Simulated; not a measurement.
# The crystal structure of RhCl₃

RhCl₃ in the monoclinic space group C2/m; a = 5.885 Å, b = 10.196 Å, c = 5.783 Å and β = 108.4°. The picture shows the structure after relaxing cell and atoms with LDA.

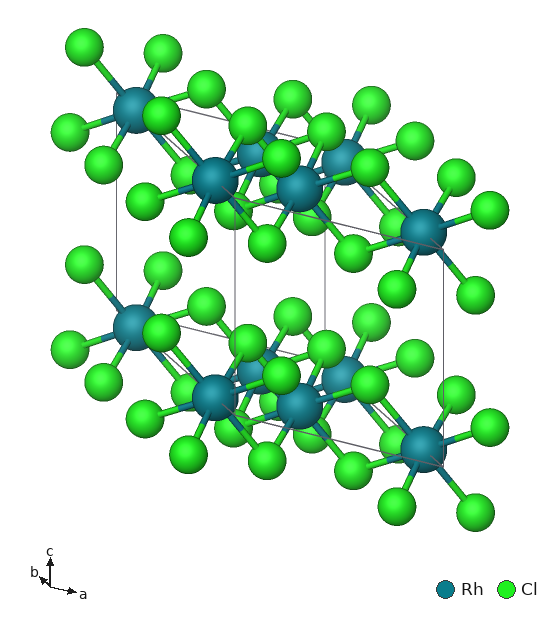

The frame is the conventional cell. Atoms beyond the cell are drawn where they complete the neighbours of those inside.

## Read from the plot

1. How many Cl atoms surround each Rh, and how are they arranged?
2. And seen from Cl: to which atoms is it bound?
3. Which formula do these two numbers give?

## Answers

1. Six Cl, at the corners of an octahedron, 2.31 Å away.
2. To two Rh.
3. Each Rh has 6 bonds to Cl and each Cl has 2 to Rh, so there are 6/2 = 3 Cl for each Rh: RhCl₃.

The run (cell relaxation, LDA, RhCl3, 8 atoms, k-mesh 6×6×6, cutoff 420 eV) took 24 s on 8 threads of Arm Neoverse V2, shared host.
